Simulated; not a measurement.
# AlNH3 (doublet): PBE, revPBE, r2SCAN, PBE0, B3LYP over vertical spin and charge gaps and displaced geometries, cc-pVDZ

How well do these functionals follow the top wave-function level for AlNH3 (doublet) over vertical spin and charge gaps and displaced geometries?

Computed with an electronic-structure code, Gaussian basis. Level: cc-pVDZ, all electrons in the functionals.

To be run: PBE, revPBE, r2SCAN, PBE0, B3LYP, at charge 0, doublet; charge 0, quartet; charge 1, singlet; charge 1, triplet; displaced geometry v1; displaced geometry v2 (not every functional at every point).

24 further runs of the same task are left out: 3 for a known fault of the program, 11 that didn't finish, 10 set aside as unsound or not needed.

## (1) What is computed

The geometry is a PBE0/def2-TZVP stationary point (not a proven minimum).

5 atoms, charge 0, spin multiplicity 2.

Atoms are counted from 1 here; the program's logs count them from 0.

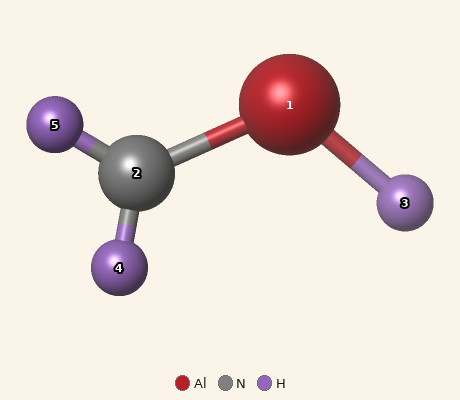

The structure; aluminium red, nitrogen grey, hydrogen purple; atoms are numbered from 1 in the order of the file.

Coordinates:

```csv
atom,x (Å),y (Å),z (Å)
Al1,0.00000,-0.10401,0.64876
N2,0.00000,0.08753,-1.11473
H3,0.00000,1.25647,1.49875
H4,0.00000,0.97708,-1.59133
H5,0.00000,-0.66565,-1.78328
```

No dispersion term is added. B3LYP takes the VWN-RPA correlation.

The geometry shown and the zero of energy belong to the point charge 0, doublet. The yardstick, UCCSDT(Q), and other wave-function levels (R restricted, U unrestricted, valence and pair active spaces) come from earlier runs.

## (2) PBE, charge 0, doublet

File in.yaml:

```yaml
crystal:
  periodic: [false, false, false]
  atoms:
    - {symbol: Al, position_ang: [0.000000, -0.104009, 0.648758]}
    - {symbol: N, position_ang: [0.000000, 0.087527, -1.114734]}
    - {symbol: H, position_ang: [0.000000, 1.256470, 1.498750]}
    - {symbol: H, position_ang: [0.000000, 0.977077, -1.591329]}
    - {symbol: H, position_ang: [0.000000, -0.665655, -1.783277]}
basis:
  gaussian: {orbitals: cc-pVDZ}
magnetization: {spin_polarized: true, initial_magnetization: 1}
hamiltonian: {xc: {name: PBE}}
output: {orbitals: {seedname: orbitals}}
```

Started as:

```console
dft run in.yaml --threads 1 --pin off --events-out ev --progress --plain --max-ram 2393MiB
```

The log of the run, shortened:

```text
Functional definition: PBE
  name "PBE"
  cite "Perdew, Burke & Ernzerhof, Phys. Rev. Lett. 77, 3865 (1996) doi:10.1103/PhysRevLett.77.3865"
  parent pbe
[...]
625 factors; their error is unknown
[...]
mean field -8129.44575995 eV, -298.7516213418 hartree, gradient 4.8e-5 eV, S^2 0.752870; 0 other end points of the search recorded, 0 dependent functions left out
reference -8129.44579571 eV, -298.7516226561 hartree; 12, 11 occupied and 35, 36 virtual orbitals, 625 factors
Total energy: -8129.44579571 eV, -298.7516226561 hartree
```

It took 3.2 s on 1 thread of Intel Xeon at 2.50GHz, shared host.

From the report: ⟨S²⟩ of the determinant 0.753 (pure doublet: 0.75).

## (3) PBE, charge 0, quartet

in.yaml: that of step 2 with these lines changed.

```diff
@@ -10,3 +10,3 @@
   gaussian: {orbitals: cc-pVDZ}
-magnetization: {spin_polarized: true, initial_magnetization: 1}
+magnetization: {spin_polarized: true, initial_magnetization: 3}
 hamiltonian: {xc: {name: PBE}}
```

Same command.

The log of the run, shortened:

```text
Functional definition: PBE
  name "PBE"
  cite "Perdew, Burke & Ernzerhof, Phys. Rev. Lett. 77, 3865 (1996) doi:10.1103/PhysRevLett.77.3865"
  parent pbe
[...]
625 factors; their error is unknown
[...]
mean field -8124.58192269 eV, -298.5728786194 hartree, gradient 1.2e-5 eV, S^2 3.752478; 14 other end points of the search recorded, 0 dependent functions left out
reference -8124.58196174 eV, -298.5728800545 hartree; 13, 10 occupied and 34, 37 virtual orbitals, 625 factors
Total energy: -8124.58196174 eV, -298.5728800545 hartree
```

Run time: 27 s. Hardware: 1 thread of Intel Xeon at 2.50GHz, shared host.

From the report: ⟨S²⟩ of the determinant 3.752 (pure quartet: 3.75).

From charge 0, doublet: +112.2 kcal/mol.

## (4) PBE, charge 1, singlet

in.yaml: that of step 3 with these lines changed.

```diff
@@ -10,3 +10,3 @@
   gaussian: {orbitals: cc-pVDZ}
-magnetization: {spin_polarized: true, initial_magnetization: 3}
+total_charge: 1
 hamiltonian: {xc: {name: PBE}}
```

The command is unchanged.

The log of the run, shortened:

```text
Functional definition: PBE
  name "PBE"
  cite "Perdew, Burke & Ernzerhof, Phys. Rev. Lett. 77, 3865 (1996) doi:10.1103/PhysRevLett.77.3865"
  parent pbe
[...]
625 factors; their error is unknown
[...]
mean field -8121.75527691 eV, -298.4690013029 hartree, gradient 3.8e-5 eV, S^2 0.000000; 3 other end points of the search recorded, 0 dependent functions left out
reference -8121.75531282 eV, -298.4690026227 hartree; 11, 11 occupied and 36, 36 virtual orbitals, 625 factors
Total energy: -8121.75531282 eV, -298.4690026227 hartree
```

Wall time 5.5 s (1 thread of Intel Xeon at 2.50GHz, shared host).

From charge 0, doublet: +177.3 kcal/mol.

## (5) PBE, charge 1, triplet

in.yaml: that of step 4 with these lines changed.

```diff
@@ -11,2 +11,3 @@
 total_charge: 1
+magnetization: {spin_polarized: true, initial_magnetization: 2}
 hamiltonian: {xc: {name: PBE}}
```

Launched as before.

The log of the run, shortened:

```text
Functional definition: PBE
  name "PBE"
  cite "Perdew, Burke & Ernzerhof, Phys. Rev. Lett. 77, 3865 (1996) doi:10.1103/PhysRevLett.77.3865"
  parent pbe
[...]
625 factors; their error is unknown
[...]
mean field -8119.51147168 eV, -298.3865429819 hartree, gradient 7.4e-6 eV, S^2 2.004064; 12 other end points of the search recorded, 0 dependent functions left out
reference -8119.51150936 eV, -298.3865443665 hartree; 12, 10 occupied and 35, 37 virtual orbitals, 625 factors
Total energy: -8119.51150936 eV, -298.3865443665 hartree
```

Run time: 24 s. Hardware: 1 thread of Intel Xeon at 2.50GHz, shared host.

From the report: ⟨S²⟩ of the determinant 2.004 (pure triplet: 2.00).

From charge 0, doublet: +229.1 kcal/mol.

## (6) PBE, displaced geometry v1

File in.yaml:

```yaml
crystal:
  periodic: [false, false, false]
  atoms:
    - {symbol: Al, position_ang: [0.002705, -0.099331, 0.655816]}
    - {symbol: N, position_ang: [0.001872, 0.076063, -1.118829]}
    - {symbol: H, position_ang: [0.049836, 1.304316, 1.452041]}
    - {symbol: H, position_ang: [-0.052941, 0.962109, -1.608235]}
    - {symbol: H, position_ang: [-0.095325, -0.664444, -1.851673]}
basis:
  gaussian: {orbitals: cc-pVDZ}
magnetization: {spin_polarized: true, initial_magnetization: 1}
hamiltonian: {xc: {name: PBE}}
output: {orbitals: {seedname: orbitals}}
```

The command is unchanged.

The log of the run, shortened:

```text
Functional definition: PBE
  name "PBE"
  cite "Perdew, Burke & Ernzerhof, Phys. Rev. Lett. 77, 3865 (1996) doi:10.1103/PhysRevLett.77.3865"
  parent pbe
[...]
625 factors; their error is unknown
[...]
mean field -8129.44416595 eV, -298.7515627634 hartree, gradient 7.4e-5 eV, S^2 0.753002; 0 other end points of the search recorded, 0 dependent functions left out
reference -8129.44420194 eV, -298.7515640859 hartree; 12, 11 occupied and 35, 36 virtual orbitals, 625 factors
Total energy: -8129.44420194 eV, -298.7515640859 hartree
```

It took 3.7 s on 1 thread of Intel Xeon at 2.50GHz, shared host.

From the report: ⟨S²⟩ of the determinant 0.753 (pure doublet: 0.75).

From charge 0, doublet: 0.0 kcal/mol.

## (7) PBE, displaced geometry v2

File in.yaml:

```yaml
crystal:
  periodic: [false, false, false]
  atoms:
    - {symbol: Al, position_ang: [0.057088, -0.102052, 0.646356]}
    - {symbol: N, position_ang: [-0.107786, 0.097858, -1.105542]}
    - {symbol: H, position_ang: [-0.031166, 1.234377, 1.499761]}
    - {symbol: H, position_ang: [0.051943, 0.899715, -1.572104]}
    - {symbol: H, position_ang: [-0.051116, -0.762150, -1.866935]}
basis:
  gaussian: {orbitals: cc-pVDZ}
magnetization: {spin_polarized: true, initial_magnetization: 1}
hamiltonian: {xc: {name: PBE}}
output: {orbitals: {seedname: orbitals}}
```

Same command.

The log of the run, shortened:

```text
Functional definition: PBE
  name "PBE"
  cite "Perdew, Burke & Ernzerhof, Phys. Rev. Lett. 77, 3865 (1996) doi:10.1103/PhysRevLett.77.3865"
  parent pbe
[...]
625 factors; their error is unknown
[...]
mean field -8128.98471267 eV, -298.7346781668 hartree, gradient 2.2e-5 eV, S^2 0.752620; 0 other end points of the search recorded, 0 dependent functions left out
reference -8128.98474871 eV, -298.7346794915 hartree; 12, 11 occupied and 35, 36 virtual orbitals, 625 factors
Total energy: -8128.98474871 eV, -298.7346794915 hartree
```

Run time: 4.9 s. Hardware: 1 thread of Intel Xeon at 2.50GHz, shared host.

From the report: ⟨S²⟩ of the determinant 0.753 (pure doublet: 0.75).

From charge 0, doublet: +10.6 kcal/mol.

## (8) revPBE, charge 0, doublet

File in.yaml:

```yaml
crystal:
  periodic: [false, false, false]
  atoms:
    - {symbol: Al, position_ang: [0.000000, -0.104009, 0.648758]}
    - {symbol: N, position_ang: [0.000000, 0.087527, -1.114734]}
    - {symbol: H, position_ang: [0.000000, 1.256470, 1.498750]}
    - {symbol: H, position_ang: [0.000000, 0.977077, -1.591329]}
    - {symbol: H, position_ang: [0.000000, -0.665655, -1.783277]}
basis:
  gaussian: {orbitals: cc-pVDZ}
magnetization: {spin_polarized: true, initial_magnetization: 1}
hamiltonian: {xc: {name: revPBE}}
```

Launched as before.

The log of the run, shortened:

```text
Functional definition: revPBE
  name "revPBE"
  cite "Zhang & Yang, Phys. Rev. Lett. 80, 890 (1998) doi:10.1103/PhysRevLett.80.890"
  cite "Perdew, Burke & Ernzerhof, Phys. Rev. Lett. 77, 3865 (1996) doi:10.1103/PhysRevLett.77.3865"
[...]
625 factors; their error is unknown
[...]
mean field -8133.28734073 eV, -298.8927968316 hartree, gradient 4.8e-5 eV, S^2 0.753199; 0 other end points of the search recorded, 0 dependent functions left out
reference -8133.28738520 eV, -298.8927984659 hartree; 12, 11 occupied and 35, 36 virtual orbitals, 625 factors
Total energy: -8133.28738520 eV, -298.8927984659 hartree
```

Run time: 4.1 s. Hardware: 1 thread of Intel Xeon at 2.50GHz, shared host.

From the report: ⟨S²⟩ of the determinant 0.753 (pure doublet: 0.75).

## (9) revPBE, displaced geometry v2

File in.yaml:

```yaml
crystal:
  periodic: [false, false, false]
  atoms:
    - {symbol: Al, position_ang: [0.057088, -0.102052, 0.646356]}
    - {symbol: N, position_ang: [-0.107786, 0.097858, -1.105542]}
    - {symbol: H, position_ang: [-0.031166, 1.234377, 1.499761]}
    - {symbol: H, position_ang: [0.051943, 0.899715, -1.572104]}
    - {symbol: H, position_ang: [-0.051116, -0.762150, -1.866935]}
basis:
  gaussian: {orbitals: cc-pVDZ}
magnetization: {spin_polarized: true, initial_magnetization: 1}
hamiltonian: {xc: {name: revPBE}}
```

Same command.

The log of the run, shortened:

```text
Functional definition: revPBE
  name "revPBE"
  cite "Zhang & Yang, Phys. Rev. Lett. 80, 890 (1998) doi:10.1103/PhysRevLett.80.890"
  cite "Perdew, Burke & Ernzerhof, Phys. Rev. Lett. 77, 3865 (1996) doi:10.1103/PhysRevLett.77.3865"
[...]
625 factors; their error is unknown
[...]
mean field -8132.82733557 eV, -298.8758919537 hartree, gradient 2.4e-5 eV, S^2 0.752918; 0 other end points of the search recorded, 0 dependent functions left out
reference -8132.82738044 eV, -298.8758936026 hartree; 12, 11 occupied and 35, 36 virtual orbitals, 625 factors
Total energy: -8132.82738044 eV, -298.8758936026 hartree
```

Run time: 3.8 s. Hardware: 1 thread of Intel Xeon at 2.50GHz, shared host.

From the report: ⟨S²⟩ of the determinant 0.753 (pure doublet: 0.75).

From charge 0, doublet: +10.6 kcal/mol.

## (10) r2SCAN, charge 0, doublet

File in.yaml:

```yaml
crystal:
  periodic: [false, false, false]
  atoms:
    - {symbol: Al, position_ang: [0.000000, -0.104009, 0.648758]}
    - {symbol: N, position_ang: [0.000000, 0.087527, -1.114734]}
    - {symbol: H, position_ang: [0.000000, 1.256470, 1.498750]}
    - {symbol: H, position_ang: [0.000000, 0.977077, -1.591329]}
    - {symbol: H, position_ang: [0.000000, -0.665655, -1.783277]}
basis:
  gaussian: {orbitals: cc-pVDZ}
magnetization: {spin_polarized: true, initial_magnetization: 1}
hamiltonian: {xc: {name: r2SCAN}}
output: {forces: true}
```

Launched as before.

The log of the run:

```text
Functional definition: r2SCAN
  name "r2SCAN"
  cite "Furness, Kaplan, Ning, Perdew & Sun, J. Phys. Chem. Lett. 11, 8208 (2020) doi:10.1021/acs.jpclett.0c02405"
  cite "Furness, Kaplan, Ning, Perdew & Sun, J. Phys. Chem. Lett. 11, 9248 (2020) doi:10.1021/acs.jpclett.0c03077"
  parent r2scan
  parameter k0 = 0.174
  parameter k1 = 0.065
  parameter a1 = 4.9479
  exchange = r2scan_x(k0 = k0, k1 = k1, a1 = a1)
  correlation = r2scan_c
625 factors; their error is unknown
mean field evaluation 1: about -8125.8487 eV, gradient 4.3e1 eV
mean field evaluation 2: about -8081.5049 eV, gradient 8.2e1 eV
mean field evaluation 4: about -8133.5561 eV, gradient 2.6e0 eV
mean field evaluation 8: about -8133.6284 eV, gradient 5.7e-2 eV
mean field evaluation 16: about -8133.6015 eV, gradient 1.1e-4 eV
mean field -8133.60154246 eV, -298.9043435322 hartree, gradient 3.4e-5 eV, S^2 0.754503; 0 other end points of the search recorded, 0 dependent functions left out
the calculation of the forces begins
reference -8133.60155652 eV, -298.9043440488 hartree; 12, 11 occupied and 35, 36 virtual orbitals, 625 factors
Total energy: -8133.60155652 eV, -298.9043440488 hartree
Atom 0 at     0.000000    -0.104009     0.648758 Å, force     0.000000    -0.177060     0.524696 eV/Å
Atom 1 at     0.000000     0.087527    -1.114734 Å, force     0.000000    -0.000148     0.054495 eV/Å
Atom 2 at     0.000000     1.256470     1.498750 Å, force    -0.000000     0.099813     0.042645 eV/Å
Atom 3 at     0.000000     0.977077    -1.591329 Å, force     0.000000     0.355772    -0.275481 eV/Å
Atom 4 at     0.000000    -0.665655    -1.783277 Å, force    -0.000000    -0.278377    -0.346355 eV/Å
Dipole moment:     0.000000    -0.049287    -0.302485 e Å
```

Run time: 9 s. Hardware: 1 thread of Intel Xeon at 2.50GHz, shared host.

From the report: ⟨S²⟩ of the determinant 0.755 (pure doublet: 0.75).

## (11) r2SCAN, charge 0, quartet

in.yaml: that of step 10 with these lines changed.

```diff
@@ -10,4 +10,3 @@
   gaussian: {orbitals: cc-pVDZ}
-magnetization: {spin_polarized: true, initial_magnetization: 1}
+magnetization: {spin_polarized: true, initial_magnetization: 3}
 hamiltonian: {xc: {name: r2SCAN}}
-output: {forces: true}
```

Launched as before.

The log of the run, shortened:

```text
Functional definition: r2SCAN
  name "r2SCAN"
  cite "Furness, Kaplan, Ning, Perdew & Sun, J. Phys. Chem. Lett. 11, 8208 (2020) doi:10.1021/acs.jpclett.0c02405"
  cite "Furness, Kaplan, Ning, Perdew & Sun, J. Phys. Chem. Lett. 11, 9248 (2020) doi:10.1021/acs.jpclett.0c03077"
  parent r2scan
[...]
625 factors; their error is unknown
[...]
mean field -8128.88869603 eV, -298.7311496204 hartree, gradient 4.6e-6 eV, S^2 3.756738; 10 other end points of the search recorded, 0 dependent functions left out
reference -8128.88871029 eV, -298.7311501447 hartree; 13, 10 occupied and 34, 37 virtual orbitals, 625 factors
Total energy: -8128.88871029 eV, -298.7311501447 hartree
```

Run time: 29 s. Hardware: 1 thread of Intel Xeon at 2.50GHz, shared host.

From the report: ⟨S²⟩ of the determinant 3.757 (pure quartet: 3.75).

From charge 0, doublet: +108.7 kcal/mol.

## (12) r2SCAN, charge 1, singlet

in.yaml: that of step 11 with these lines changed.

```diff
@@ -10,3 +10,3 @@
   gaussian: {orbitals: cc-pVDZ}
-magnetization: {spin_polarized: true, initial_magnetization: 3}
+total_charge: 1
 hamiltonian: {xc: {name: r2SCAN}}
```

The command is unchanged.

The log of the run, shortened:

```text
Functional definition: r2SCAN
  name "r2SCAN"
  cite "Furness, Kaplan, Ning, Perdew & Sun, J. Phys. Chem. Lett. 11, 8208 (2020) doi:10.1021/acs.jpclett.0c02405"
  cite "Furness, Kaplan, Ning, Perdew & Sun, J. Phys. Chem. Lett. 11, 9248 (2020) doi:10.1021/acs.jpclett.0c03077"
  parent r2scan
[...]
625 factors; their error is unknown
[...]
mean field -8125.75796916 eV, -298.6160975299 hartree, gradient 1.5e-5 eV, S^2 0.000000; 0 other end points of the search recorded, 0 dependent functions left out
reference -8125.75798044 eV, -298.6160979445 hartree; 11, 11 occupied and 36, 36 virtual orbitals, 625 factors
Total energy: -8125.75798044 eV, -298.6160979445 hartree
```

It took 4.6 s on 1 thread of Intel Xeon at 2.50GHz, shared host.

From charge 0, doublet: +180.9 kcal/mol.

[end of part 1 of 3]
